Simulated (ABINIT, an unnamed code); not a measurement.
# Excitons of AlN (F-43m): kernels and approximations, part 2 of 3

Aim: the absorption spectrum of AlN (F-43m) with electron-hole interaction, and what each part of the kernel does.

ABINIT 10.8.3.22 (patched build) and the unnamed code; PBE and many-body steps on it, plane waves. Known limits of the many-body steps: not at the basis limit; bindings not settled in the k mesh.

So far. Step 4 (Self-energy, 6×6×6 mesh, 22 bands, screening to 119.7 …): The gap on the mesh goes from 3.32 eV to 4.27 eV, a correction of +0.95 eV. Step 5 (Excitons): The lowest state lies at 4.561 eV, 0.580 eV under the direct gap.

## Step 6: Triplet (no exchange term)

Level of this step: Bethe-Salpeter equation on PBE with a scissors shift, plane waves, norm-conserving pseudopotentials (ABINIT).

run.abi

```
acell 3*1.0 Angstrom
rprim 
  -0.000000000000 2.183993559600 2.183993559600
  2.183993559600 -0.000000000000 2.183993559600
  2.183993559600 2.183993559600 -0.000000000000
ntypat 2
znucl 13 7
natom 2
typat 1 2
xred 
  0.000000000000 0.000000000000 0.000000000000
  0.750000000000 0.750000000000 0.750000000000
pp_dirpath "pseudos"
pseudos "Al.upf, N.upf"
ecut 36
ngkpt 6 6 6
nshiftk 1
shiftk 0 0 0
kptopt 1
chksymbreak 0
istwfk *1
occopt 1
irdwfk 1
optdriver 99
bs_calctype 1
mbpt_sciss 0.949 eV
bs_loband 2
nband 6
bs_exchange_term 0
bs_coulomb_term 11
bs_coupling 0
bs_algorithm 1
bs_freq_mesh 0 9 0.05 eV
zcut 0.15 eV
ecuteps 4
ecutwfn 18
inclvkb 2
irdscr 1
indata_prefix "in"
outdata_prefix "out"
tmpdata_prefix "tmp"
```

The run is started by

```sh
abinit run.abi > log
```

Numbers of over 12 decimals in the logs are rounded to 6 here.

What it wrote:

```text
.Version 10.8.3.22 of ABINIT. v10.8.2 released Aug 2026.

 Symmetries : space group F-4 3 m (#216); Bravais cF (face-center cubic)
[... echo of the input left out ...]
== DATASET  1 ==================================================================
-   mpi_nproc: 1, omp_nthreads: -1 (-1 if OMP is not activated)

--- !DatasetInfo
iteration_state: {dtset: 1, }
dimensions: {natom: 2, nkpt: 16, mband: 6, nsppol: 1, nspinor: 1, nspden: 1, mpw: 531, }
cutoff_energies: {ecut:  18.0, pawecutdg:  -1.0, }
electrons: {nelect:   8.00000000E+00, charge:   0.00000000E+00, occopt:   1.00000000E+00, tsmear:   1.00000000E-02, }

 Exciton: Calculation of dielectric properties by solving the Bethe-Salpeter equation
 in frequency domain and reciprocal space on a transitions basis set.
 Based on a program developed by L. Reining, V. Olevano, F. Sottile,
 S. Albrecht, and G. Onida. Incorporated in ABINIT by M. Giantomassi.

.Using double precision arithmetic ; gwpc =  8

[... cell and pseudopotentials left out ...]
--------------------------------------------------------------------------------

 ==== K-mesh for the wavefunctions ====
 Number of points in the irreducible wedge :    16
[... list of points left out ...]
 Together with 24 symmetry operations and time-reversal symmetry
 yields   216 points in the full Brillouin Zone.

 ==== Q-mesh for the screening function ====
 Number of points in the irreducible wedge :    16
[... list of points left out ...]
 Together with 24 symmetry operations and time-reversal symmetry
 yields   216 points in the full Brillouin Zone.

 vcoul_init : cutoff-mode = AUXILIARY_FUNCTION
 q-points for optical limit:   1
     1)      0.000010    0.000020    0.000030
 setmesh: FFT mesh size selected  =    15x   15x   15
[...]
q = (  0.656856  0.656856  0.000000) [r.l.u.]
 Number of electrons calculated from density =    7.9955; Expected =    8.0000
 average of density, n =  0.056868
 r_s =    1.6132
 omega_plasma =   23.0032 [eV]

. Writing resonant excitonic Hamiltonian on file out_BSR; file size=   0.01 [Gb].
 Direct diagonalization of the resonant excitonic Hamiltonian, Matrix size= 1296
. Using LAPACK sequential version.
 Excitonic eigenvalues in eV up to n=   32
   4.53885   4.53992   4.54073   5.45200   5.45541   5.45595   5.46160   5.47875
   5.48056   5.88664   5.88882   5.89246   6.08874   6.08889   6.09292   6.09370
   6.09428   6.15162   6.15212   6.15264   6.16097   6.16134   6.16195   6.16451
   6.16463   6.39564   6.41078   6.42143   6.42411   6.43740   6.44195   6.52744

 First excitonic eigenvalue=    4.54 [eV]
 Last  excitonic eigenvalue=   16.10 [eV]

 GW  direct gap       5.14  0.00 [eV]
 EXC direct gap       4.54  0.00 [eV]
 EXC binding energy   0.60  0.00 [eV]

 Excitonic eigenvalues up to the GW energy gap [eV]
  1 (  4.54  0.00)
  2 (  4.54  0.00)
  3 (  4.54  0.00)

 Macroscopic dielectric function:
 omega [eV] <KS_RPA_nlf>  <GW_RPA_nlf>  <BSE>
   0.0000   4.0563   0.0000   3.7171   0.0000   4.2835   0.0000
   0.0500   4.0564   0.0009   3.7172   0.0006   4.2837   0.0011
   0.1000   4.0569   0.0017   3.7175   0.0012   4.2842   0.0021
[...]
0.4000   4.0656   0.0070   3.7233   0.0047   4.2950   0.0086
   0.4500   4.0681   0.0079   3.7250   0.0053   4.2980   0.0097

 Writing KS-RPA macroscopic dielectric function without local fields to file: out_RPA_NLF_MDF
 Writing GW-RPA macroscopic dielectric function without local fields to file: out_GW_NLF_MDF
 Writing EXC Macroscopic dielectric function to file: out_EXC_MDF

== END DATASET(S) ==============================================================
================================================================================

 -outvars: echo values of variables after computation  --------
           etotal      0.0000000000E+00
            nband           6
             nkpt          16
          spgroup         216
 [... the other variables as echoed above ...]

 Calculation completed.
```

Hardware: 1 MPI rank of Arm Neoverse V1, shared host.

The lowest triplet lies at 4.539 eV; without spin-orbit coupling triplets are dark, so no spectrum is read.

## Step 7: Beyond Tamm-Dancoff

Edit run.abi of step 6 so:

```diff
@@ -26,7 +26,7 @@
 mbpt_sciss 0.949 eV
-bs_loband 2
+bs_loband 3
 nband 6
-bs_exchange_term 0
+bs_exchange_term 1
 bs_coulomb_term 11
-bs_coupling 0
+bs_coupling 1
 bs_algorithm 1
```

The run is started by

```sh
abinit run.abi > log
```

What it wrote:

```text
.Version 10.8.3.22 of ABINIT. v10.8.2 released Aug 2026.

 Symmetries : space group F-4 3 m (#216); Bravais cF (face-center cubic)
[... echo of the input left out ...]
== DATASET  1 ==================================================================
-   mpi_nproc: 1, omp_nthreads: -1 (-1 if OMP is not activated)

--- !DatasetInfo
iteration_state: {dtset: 1, }
dimensions: {natom: 2, nkpt: 16, mband: 6, nsppol: 1, nspinor: 1, nspden: 1, mpw: 531, }
cutoff_energies: {ecut:  18.0, pawecutdg:  -1.0, }
electrons: {nelect:   8.00000000E+00, charge:   0.00000000E+00, occopt:   1.00000000E+00, tsmear:   1.00000000E-02, }

 Exciton: Calculation of dielectric properties by solving the Bethe-Salpeter equation
 in frequency domain and reciprocal space on a transitions basis set.
 Based on a program developed by L. Reining, V. Olevano, F. Sottile,
 S. Albrecht, and G. Onida. Incorporated in ABINIT by M. Giantomassi.

.Using double precision arithmetic ; gwpc =  8

[... cell and pseudopotentials left out ...]
--------------------------------------------------------------------------------

 ==== K-mesh for the wavefunctions ====
 Number of points in the irreducible wedge :    16
[... list of points left out ...]
 Together with 24 symmetry operations and time-reversal symmetry
 yields   216 points in the full Brillouin Zone.

 ==== Q-mesh for the screening function ====
 Number of points in the irreducible wedge :    16
[... list of points left out ...]
 Together with 24 symmetry operations and time-reversal symmetry
 yields   216 points in the full Brillouin Zone.

 vcoul_init : cutoff-mode = AUXILIARY_FUNCTION
 q-points for optical limit:   1
     1)      0.000010    0.000020    0.000030
 setmesh: FFT mesh size selected  =    15x   15x   15
[...]
q = (  0.758472  0.000000  0.000000) [r.l.u.]
 q = (  0.000000  0.758472  0.000000) [r.l.u.]
 q = (  0.000000  0.000000  0.758472) [r.l.u.]
 q = (  0.000000  0.656856  0.656856) [r.l.u.]
 q = (  0.656856  0.000000  0.656856) [r.l.u.]
 q = (  0.656856  0.656856  0.000000) [r.l.u.]
 Number of electrons calculated from density =    7.9955; Expected =    8.0000
 average of density, n =  0.056868
 r_s =    1.6132
 omega_plasma =   23.0032 [eV]

. Writing resonant excitonic Hamiltonian on file out_BSR; file size=   0.01 [Gb].
. Writing coupling excitonic Hamiltonian on file out_BSC; file size=   0.01 [Gb].
. Direct diagonalization of the full excitonic Hamiltonian, Matrix size= 1728
. Using LAPACK sequential version to solve FHv = ev with H positive definite.
 First excitonic eigenvalue:    4.56 [eV].
 Last  excitonic eigenvalue:   14.26 [eV].

 GW  direct gap       5.14  0.00 [eV]
 EXC direct gap       4.56  0.00 [eV]
 EXC binding energy   0.58  0.00 [eV]

 Excitonic eigenvalues up to the GW energy gap [eV]
865 (  4.56  0.00)
866 (  4.57  0.00)

 Macroscopic dielectric function:
 omega [eV] <KS_RPA_nlf>  <GW_RPA_nlf>  <BSE>
   0.0000   3.8403   0.0000   3.5229   0.0000   3.8786  -0.0000
   0.0500   3.8404   0.0008   3.5230   0.0005   3.8787   0.0009
   0.1000   3.8408   0.0016   3.5233   0.0011   3.8791   0.0017
[...]
0.4000   3.8490   0.0065   3.5287   0.0044   3.8879   0.0070
   0.4500   3.8513   0.0074   3.5303   0.0049   3.8903   0.0079

 Writing KS-RPA macroscopic dielectric function without local fields to file: out_RPA_NLF_MDF
 Writing GW-RPA macroscopic dielectric function without local fields to file: out_GW_NLF_MDF
 Writing EXC Macroscopic dielectric function to file: out_EXC_MDF

== END DATASET(S) ==============================================================
================================================================================

 -outvars: echo values of variables after computation  --------
           etotal      0.0000000000E+00
            nband           6
             nkpt          16
          spgroup         216
 [... the other variables as echoed above ...]

 Calculation completed.
```

Numbers from this step:

| Quantity | Value |
| --- | --- |
| direct gap of the transition levels | 5.141 eV |
| transitions in the window | 864 |
| lowest state | 4.56 eV |
| binding of the lowest state below the direct gap | 0.5812 eV |
| Coulomb term of one mesh cell | 0.5669 eV |

The binding is 1.0 times the screened Coulomb term of one mesh cell (0.57 eV), so it is not shown settled.

The lowest state lies at 4.560 eV, 0.581 eV under the direct gap.

## Step 8: RPA with local fields (no direct term)

Edit run.abi of step 7 so:

```diff
@@ -26,9 +26,9 @@
 mbpt_sciss 0.949 eV
-bs_loband 3
+bs_loband 2
 nband 6
 bs_exchange_term 1
-bs_coulomb_term 11
-bs_coupling 1
-bs_algorithm 1
-bs_freq_mesh 0 9 0.05 eV
+bs_coulomb_term 0
+bs_coupling 0
+bs_algorithm 2
+bs_freq_mesh 0 11 0.1 eV
 zcut 0.15 eV
@@ -38,2 +38,4 @@
 irdscr 1
+bs_haydock_niter 300
+bs_haydock_tol -0.02 0
 indata_prefix "in"
```

The run is started by

```sh
abinit run.abi > log
```

What it wrote:

```text
.Version 10.8.3.22 of ABINIT. v10.8.2 released Aug 2026.

 Symmetries : space group F-4 3 m (#216); Bravais cF (face-center cubic)
[... echo of the input left out ...]
== DATASET  1 ==================================================================
-   mpi_nproc: 1, omp_nthreads: -1 (-1 if OMP is not activated)

--- !DatasetInfo
iteration_state: {dtset: 1, }
dimensions: {natom: 2, nkpt: 16, mband: 6, nsppol: 1, nspinor: 1, nspden: 1, mpw: 531, }
cutoff_energies: {ecut:  18.0, pawecutdg:  -1.0, }
[...]
0.1000   4.0569   0.0017   3.7175   0.0012   3.6347   0.0011
   0.2000   4.0586   0.0035   3.7187   0.0023   3.6357   0.0021
[...]
0.8000   4.0939   0.0144   3.7422   0.0095   3.6573   0.0087
   0.9000   4.1041   0.0163   3.7490   0.0108   3.6635   0.0099

== END DATASET(S) ==============================================================
================================================================================

 -outvars: echo values of variables after computation  --------
           etotal      0.0000000000E+00
            nband           6
             nkpt          16
          spgroup         216
 [... the other variables as echoed above ...]

 Calculation completed.
```

This step gave:

| Property | Result |
| --- | --- |
| direct gap of the transition levels | 5.141 eV |
| transitions in the window | 1296 |

## Step 9: Dielectric constant by perturbation theory

This step: unnamed code; DFT, PBE, linear response to an electric field, plane waves, PAW.

The response to a uniform field gives ε∞, a yardstick for the screening that GW builds on its mesh.

input.yaml

```yaml
crystal:
  lattice:
    - [0.0, 2.1839935596, 2.1839935596]
    - [2.1839935596, 0.0, 2.1839935596]
    - [2.1839935596, 2.1839935596, 0.0]
  atoms:
    - { symbol: Al, position: [0.0, 0.0, 0.0] }
    - { symbol: "N", position: [0.75, 0.75, 0.75] }
kpoints:
  mp_grid: { grid: [8, 8, 8] }
hamiltonian:
  xc: pbe
scf:
  occupations: { method: fixed }
dielectric: {}
```

The run is started by

```sh
dft run input.yaml --threads 1 --pin off --max-ram 1382MiB --backend cpu --events-out ev --progress --plain --runs-dir out
```

What it wrote:

```text
Engine: dft, aarch64-unknown-linux-gnu
Pseudopotentials: kind: paw
Pseudopotential: Al, paw, valence charge 3, recommended cutoff 420 eV (normal), Al.paw
Pseudopotential: N, paw, valence charge 5, recommended cutoff 420 eV (normal), N.paw
Functional definition: PBE
  parameter kappa = 0.804
  parameter beta = 0.066725
  exchange = pbe_x(kappa = kappa, mu = beta*pi^2/3)
  correlation = pbe_c(beta = beta)
[...]
site 0:
         2.54635    0.00000   -0.00000
        -0.00000    2.54635    0.00000
         0.00000    0.00000    2.54635
    site 1:
        -2.54635   -0.00000    0.00000
         0.00000   -2.54635   -0.00000
        -0.00000   -0.00000   -2.54635
  Z* charge neutrality: 9.532e-4 e pre-enforcement
  solved inside a basis spanned on kpoints, on 8×8×8 k-points, its susceptibility summed on 12×12×12: ε∞ is read to err by 1.2e-2, Z* by 9.1e-3 e (field_mesh: kpoints solves on kpoints); Z* is corrected for what the basis lacks
[key lines of the parts left out:]
SCF converged after 6 iterations
Free energy (F): -924.203290 eV
Fermi energy:    6.970820 eV
```

Run time: 15 s. Hardware: 1 thread; peak memory 0.34 GiB.

The field response gives a mean ε∞ of 4.58, which the model screening below takes as its input.

## Step 10: Model screening

This step: ABINIT 10.8.3.22 (patched build); Bethe-Salpeter equation on PBE with a scissors shift, plane waves, norm-conserving pseudopotentials.

Edit run.abi of step 8 so:

```diff
@@ -29,3 +29,3 @@
 bs_exchange_term 1
-bs_coulomb_term 0
+bs_coulomb_term 21
 bs_coupling 0
@@ -37,3 +37,4 @@
 inclvkb 2
-irdscr 1
+mdf_epsinf 4.58
+irdden 1
 bs_haydock_niter 300
```

The run is started by

```sh
abinit run.abi > log
```

What it wrote:

```text
.Version 10.8.3.22 of ABINIT. v10.8.2 released Aug 2026.

 Symmetries : space group F-4 3 m (#216); Bravais cF (face-center cubic)
[... echo of the input left out ...]
== DATASET  1 ==================================================================
-   mpi_nproc: 1, omp_nthreads: -1 (-1 if OMP is not activated)

--- !DatasetInfo
iteration_state: {dtset: 1, }
dimensions: {natom: 2, nkpt: 16, mband: 6, nsppol: 1, nspinor: 1, nspden: 1, mpw: 531, }
cutoff_energies: {ecut:  18.0, pawecutdg:  -1.0, }
[...]
0.1000   4.0569   0.0017   3.7175   0.0012   4.1288   0.0019
   0.2000   4.0586   0.0035   3.7187   0.0023   4.1307   0.0037
[...]
0.8000   4.0939   0.0144   3.7422   0.0095   4.1684   0.0154
   0.9000   4.1041   0.0163   3.7490   0.0108   4.1793   0.0174

== END DATASET(S) ==============================================================
================================================================================

 -outvars: echo values of variables after computation  --------
           etotal      0.0000000000E+00
            nband           6
             nkpt          16
          spgroup         216
 [... the other variables as echoed above ...]

 Calculation completed.
```

Numbers from this step:

| Item | Value |
| --- | --- |
| direct gap of the transition levels | 5.141 eV |
| transitions in the window | 1296 |
| Coulomb term of one mesh cell | 0.5410 eV |

## Step 11: Empty states on the mesh, 8×8×8 mesh, 18 bands

This step: DFT, PBE, plane waves, norm-conserving pseudopotentials.

run.abi

```
acell 3*1.0 Angstrom
rprim 
  -0.000000000000 2.183993559600 2.183993559600
  2.183993559600 -0.000000000000 2.183993559600
  2.183993559600 2.183993559600 -0.000000000000
ntypat 2
znucl 13 7
natom 2
typat 1 2
xred 
  0.000000000000 0.000000000000 0.000000000000
  0.750000000000 0.750000000000 0.750000000000
pp_dirpath "pseudos"
pseudos "Al.upf, N.upf"
ecut 36
ngkpt 8 8 8
nshiftk 1
shiftk 0.11 0.21 0.31
kptopt 3
chksymbreak 0
iscf -2
irdden 1
istwfk *1
nband 18
nbdbuf 4
tolwfr 1e-09
nstep 60
prtvol 0
indata_prefix "in"
outdata_prefix "out"
tmpdata_prefix "tmp"
```

The run is started by

```sh
abinit run.abi > log
```

What it wrote:

```text
.Version 10.8.3.22 of ABINIT. v10.8.2 released Aug 2026.

 Symmetries : space group F-4 3 m (#216); Bravais cF (face-center cubic)
[... echo of the input left out ...]
== DATASET  1 ==================================================================
-   mpi_nproc: 1, omp_nthreads: -1 (-1 if OMP is not activated)

--- !DatasetInfo
iteration_state: {dtset: 1, }
dimensions: {natom: 2, nkpt: 512, mband: 18, nsppol: 1, nspinor: 1, nspden: 1, mpw: 1464, }
cutoff_energies: {ecut:  36.0, pawecutdg:  -1.0, }
[...]
-0.35986    0.18617    0.18891    0.18938    0.34686    0.65028    0.65292    0.65308
   0.82407    0.83869    0.89243    0.89323    0.90754    0.97370    1.15122    1.45687
   1.45718    1.45875
 prteigrs : prtvol=0 or 1, do not print more k-points.

== END DATASET(S) ==============================================================
================================================================================

 -outvars: echo values of variables after computation  --------
            nband          18
             nkpt         512
          spgroup         216
 [... the other variables as echoed above ...]

 Calculation completed.
```

Numbers from this step:

* gap: 3.386 eV
* k of the valence top: 0.0138, 0.0263, 0.0388
* k of the conduction bottom: 0.0138, -0.4737, -0.4612
* least direct gap: 4.285 eV
* k points computed: 512
* lowest point of the top converged band, above the valence top: 21.34 eV

On this mesh the gap is 3.386 eV.

## Step 12: Denser, shifted k mesh (8×8×8)

This step: Bethe-Salpeter equation on PBE with a scissors shift, plane waves, norm-conserving pseudopotentials.

Edit run.abi of step 11 so:

```diff
@@ -20,10 +20,23 @@
 chksymbreak 0
-iscf -2
+istwfk *1
+occopt 1
+irdwfk 1
+optdriver 99
+bs_calctype 1
+mbpt_sciss 0.949 eV
+bs_loband 2
+nband 6
+bs_exchange_term 1
+bs_coulomb_term 21
+bs_coupling 0
+bs_algorithm 2
+bs_freq_mesh 0 11 0.1 eV
+zcut 0.15 eV
+ecuteps 3
+ecutwfn 18
+inclvkb 2
+mdf_epsinf 4.58
 irdden 1
-istwfk *1
-nband 18
-nbdbuf 4
-tolwfr 1e-09
-nstep 60
-prtvol 0
+bs_haydock_niter 300
+bs_haydock_tol -0.02 0
 indata_prefix "in"
```

The run is started by

```sh
abinit run.abi > log
```

What it wrote:

```text
.Version 10.8.3.22 of ABINIT. v10.8.2 released Aug 2026.

 Symmetries : space group F-4 3 m (#216); Bravais cF (face-center cubic)
[... echo of the input left out ...]
== DATASET  1 ==================================================================
-   mpi_nproc: 1, omp_nthreads: -1 (-1 if OMP is not activated)

--- !DatasetInfo
iteration_state: {dtset: 1, }
dimensions: {natom: 2, nkpt: 512, mband: 6, nsppol: 1, nspinor: 1, nspden: 1, mpw: 532, }
cutoff_energies: {ecut:  18.0, pawecutdg:  -1.0, }
[...]
0.1000   3.9825   0.0016   3.6587   0.0011   4.2294   0.0020
   0.2000   3.9841   0.0032   3.6598   0.0022   4.2314   0.0040
[...]
0.8000   4.0164   0.0131   3.6817   0.0089   4.2722   0.0166
   0.9000   4.0257   0.0149   3.6880   0.0100   4.2839   0.0188

== END DATASET(S) ==============================================================
================================================================================

 -outvars: echo values of variables after computation  --------
           etotal      0.0000000000E+00
            nband           6
             nkpt         512
          spgroup         216
 [... the other variables as echoed above ...]

 Calculation completed.
```

This step gave:

```yaml
direct_gap_of_the_transition_levels: 5.235 eV
transitions_in_the_window: 3072
coulomb_term_of_one_mesh_cell: 0.4058 eV
```

The ε₂ has structure finer than the step of the table below, so its rows give means over 1 eV, whole bins alone (the curve runs from 0 to 10.9 eV). Peaks (eV: height): BSE 5.7: 8.65, 6.9: 8.29; no electron-hole interaction 8.7: 7.63, 10.3: 4.47; Kohn-Sham, no shift 7.8: 7.67.

Mean over the three Cartesian directions of q; broadening 0.15 eV; transition window only. Limits: finite bands, cutoff and mesh; exciton not shown settled in the k mesh. The ε₂ by photon energy; means over each step:

```
photon energy (eV)     BSE  no electron-hole interaction  Kohn-Sham, no shift
                 1  0.0214                        0.0113               0.0169
                 2  0.0507                        0.0252               0.0394
                 3   0.107                        0.0463               0.0827
                 4   0.321                        0.0903                0.377
                 5    2.69                         0.403                 1.58
                 6    7.93                          1.71                 3.84
                 7    7.05                          3.95                 6.89
                 8    5.37                          6.97                 6.60
                 9    2.97                          6.49                 3.96
                10    3.27                          3.94                 4.32
```

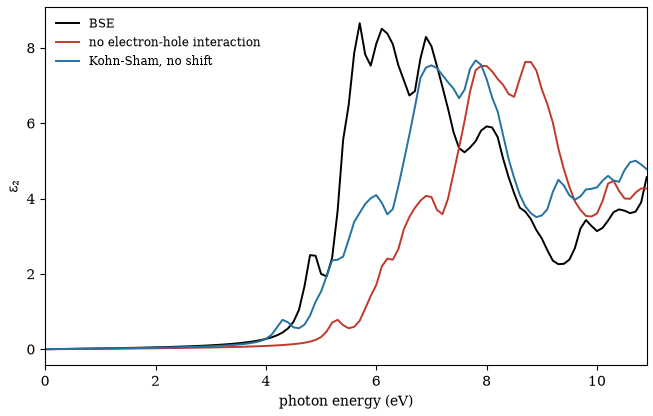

ε₂, plotted against photon energy.

(Part 2 of 3 ends here.)

[Paths, hosts, dates, memory and timing lines, banners, echoed tables and standing remarks are left out of the program output.]

[Logs are printed without paths, hosts, clocks, repeated set-up lines and the standing remarks that a program may print on its own settings, such as how far it seeks lower states.]

[Runs of the session that timed out or met a known fault of the program may be left out.]

[Hosts, paths, dates, database ids (printed as entryN), source tags and the programs' standing remarks are cut or masked in the printed files.]

[G0W0 gaps are taken among the corrected bands and points alone; a level outside them can change the order at an edge.]

[Where the unnamed code stands beside ABINIT at settings called matched, ABINIT's density can come from a denser mesh and the files from another edition; pairs whose starting gaps differed by over 0.03 eV were left out, so agreement reads better than it is.]
